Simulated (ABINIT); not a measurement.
# Li2HN (R3m): G0W0 in ABINIT against the screening cutoff in the self-energy, part 2 of 2

Wanted: the cheapest screening cutoff in the self-energy that holds the gap of Li2HN (R3m).

ABINIT 10.8.3; PBEsol and many-body steps on it, plane waves. Known limits of the many-body steps: not at the basis limit; coarse k mesh.

So far. Step 5 (2.3 Ha): The gap on the mesh goes from 2.41 eV to 3.91 eV, a correction of +1.50 eV. Step 6 (3.2 Ha): Against the run before, the gap moves by +0.074 eV.

## (7) 4.9 Ha

Level of this step: G0W0 on PBEsol, plane waves, norm-conserving pseudopotentials (ABINIT).

The input, run.abi:

```
acell 3*1.0 Angstrom
rprim 
  1.801550854310 1.040125870694 3.032341226900
  -1.801550854310 1.040125870694 3.032341226900
  0.000000000000 -2.080251741389 3.032341226900
ntypat 3
znucl 3 1 7
natom 4
typat 1 1 2 3
xred 
  0.282210000000 0.282210000000 0.282210000000
  0.747246000000 0.747246000000 0.747246000000
  0.088517000000 0.088517000000 0.088517000000
  0.975026000000 0.975026000000 0.975026000000
pp_dirpath "pseudos"
pseudos "Li.upf, H.upf, N.upf"
ecut 36
ngkpt 4 4 4
nshiftk 1
shiftk 0 0 0
kptopt 1
chksymbreak 0
istwfk *1
occopt 1
irdwfk 1
optdriver 4
nband 83
gwcalctyp 0
ecutsigx 36
symsigma 1
nkptgw 1
kptgw 
  0.0000000000 0.0000000000 0.0000000000
bdgw 
  5 8
ecuteps 4.9
irdscr 1
ppmodel 1
indata_prefix "in"
outdata_prefix "out"
tmpdata_prefix "tmp"
```

Launch:

```bash
$ OMP_NUM_THREADS=1 mpirun -n 4 abinit run.abi > log
```

The log of the run:

```text
.Version 10.8.3 of ABINIT. v10.8.2 released Aug 2026.

 Symmetries : space group R3 m (#160); Bravais hR (rhombohedral)
[... echo of the input left out ...]
== DATASET  1 ==================================================================
-   mpi_nproc: 4, omp_nthreads: 1 (-1 if OMP is not activated)

--- !DatasetInfo
iteration_state: {dtset: 1, }
dimensions: {natom: 4, nkpt: 13, mband: 83, nsppol: 1, nspinor: 1, nspden: 1, mpw: 2393, }
cutoff_energies: {ecut:  36.0, pawecutdg:  -1.0, }
[...]
6   1.344 -15.942 -19.982   2.956   0.769  -0.301 -16.775  -0.834   0.511
        7   3.753 -10.253  -5.816  -3.430   0.818  -0.222  -9.429   0.824   4.577
        8   8.129  -9.332  -4.079  -3.953   0.822  -0.216  -8.263   1.068   9.197

== END DATASET(S) ==============================================================
================================================================================

 -outvars: echo values of variables after computation  --------
           etotal      0.0000000000E+00
            nband          83
             nkpt          13
          spgroup         160
 [... the other variables as echoed above ...]

 Calculation completed.
```

Wall time 3.2 s (4 MPI ranks of Arm Neoverse V1, shared host); peak memory 0.59 GiB; 12 s of CPU time.

This step gave:

| Item | Value |
| --- | --- |
| G0W0 gap on the points computed | 4.066 eV |
| starting gap on the mesh | 2.408 eV |
| k of the valence top | 0, 0, 0 |
| k of the conduction bottom | 0, 0, 0 |
| least direct G0W0 gap on the computed points | 4.066 eV |

Against the run before, the gap moves by +0.086 eV.

## (8) 6.5 Ha

run.abi: that of step 7 with these lines changed.

```diff
@@ -35,3 +35,3 @@
   5 8
-ecuteps 4.9
+ecuteps 6.5
 irdscr 1
```

The log of the run:

```text
.Version 10.8.3 of ABINIT. v10.8.2 released Aug 2026.

 Symmetries : space group R3 m (#160); Bravais hR (rhombohedral)
[... echo of the input left out ...]
== DATASET  1 ==================================================================
-   mpi_nproc: 4, omp_nthreads: 1 (-1 if OMP is not activated)

--- !DatasetInfo
iteration_state: {dtset: 1, }
dimensions: {natom: 4, nkpt: 13, mband: 83, nsppol: 1, nspinor: 1, nspden: 1, mpw: 2393, }
cutoff_energies: {ecut:  36.0, pawecutdg:  -1.0, }
[...]
6   1.344 -15.942 -19.982   2.940   0.767  -0.304 -16.785  -0.843   0.501
        7   3.753 -10.253  -5.816  -3.421   0.817  -0.224  -9.423   0.830   4.583
        8   8.129  -9.332  -4.079  -3.955   0.822  -0.216  -8.265   1.066   9.195

== END DATASET(S) ==============================================================
================================================================================

 -outvars: echo values of variables after computation  --------
           etotal      0.0000000000E+00
            nband          83
             nkpt          13
          spgroup         160
 [... the other variables as echoed above ...]

 Calculation completed.
```

Elapsed: 4 s, on 4 MPI ranks; peak memory 0.56 GiB.

This step gave:

```yaml
g0w0_gap_on_the_points_computed: 4.082 eV
starting_gap_on_the_mesh: 2.408 eV
k_of_the_valence_top: 0, 0, 0
k_of_the_conduction_bottom: 0, 0, 0
least_direct_g0w0_gap_on_the_computed_points: 4.082 eV
```

Against the run before, the gap moves by +0.016 eV.

## (9) Side by side

Times are wall times on 4 MPI ranks of Arm Neoverse V1, shared host, good to a factor of about two. A run's time includes the screening step that it read.

| run | mesh | bands | screening cutoff (eV) | DFT gap (eV) | gap on the mesh (eV) | direct (eV) | ε∞ used | time |
| --- | --- | --- | --- | --- | --- | --- | --- | --- |
| 0.7 Ha | 4×4×4 | 83 | 19 | 2.408 | 4.391 | 4.391 | 3.62 | 24 s |
| 1.3 Ha | 4×4×4 | 83 | 35.4 | 2.408 | 3.953 | 3.953 | 3.62 | 24 s |
| 2.3 Ha | 4×4×4 | 83 | 62.6 | 2.408 | 3.906 | 3.906 | 3.62 | 24 s |
| 3.2 Ha | 4×4×4 | 83 | 87.1 | 2.408 | 3.980 | 3.980 | 3.62 | 24 s |
| 4.9 Ha | 4×4×4 | 83 | 133.3 | 2.408 | 4.066 | 4.066 | 3.62 | 25 s |
| 6.5 Ha | 4×4×4 | 83 | 176.9 | 2.408 | 4.082 | 4.082 | 3.62 | 26 s |

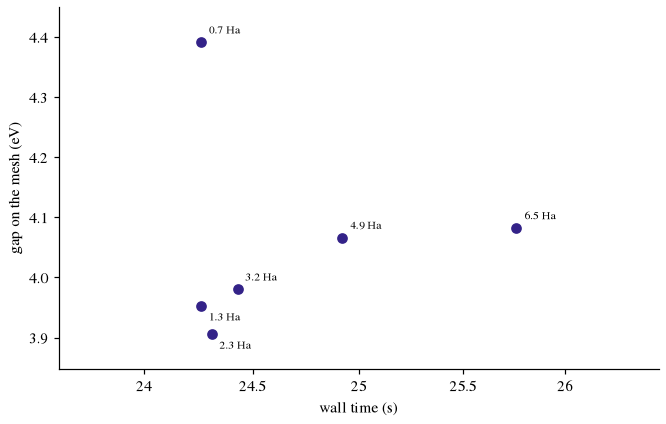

Result against wall time.

## (10) What came out

```json
{"0.7 Ha": "4.391 eV", "1.3 Ha": "3.953 eV", "2.3 Ha": "3.906 eV", "3.2 Ha": "3.980 eV", "4.9 Ha": "4.066 eV", "6.5 Ha": "4.082 eV", "known limits": "not at the basis limit; coarse k mesh"}
```

What this shows: The setting moved: screening cutoff in the self-energy. From 0.7 Ha to 6.5 Ha the gap moves by −0.31 eV, not steadily: it passes through 3.91 eV. The last step still moves it by +0.016 eV. Bands and screening cutoff are coupled, so a series along one setting does not show full convergence. Bands and cutoff are finite, so the gap is not at the basis limit. The miss can reach some tenths of an eV and take either sign; the mesh is an error of its own. In the G0W0 runs levels were corrected at 1 k point alone, so a gap called «on the mesh» is the least over those, and an edge elsewhere would be missed. The 4×4×4 mesh is coarse for this cell, which bears on the long-range parts of exchange and screening.

[Paths, hosts, dates, memory and timing lines, banners, echoed tables and standing remarks are left out of the program output.]

[Logs are printed without paths, hosts, clocks, repeated set-up lines and the standing remarks that a program may print on its own settings, such as how far it seeks lower states.]

[Runs of the session that timed out or met a known fault of the program may be left out.]

[Hosts, paths, dates, database ids (printed as entryN), source tags and the programs' standing remarks are cut or masked in the printed files.]

[G0W0 gaps are taken among the corrected bands and points alone; a level outside them can change the order at an edge.]

[Where the unnamed code stands beside ABINIT at settings called matched, ABINIT's density can come from a denser mesh and the files from another edition; pairs whose starting gaps differed by over 0.03 eV were left out, so agreement reads better than it is.]
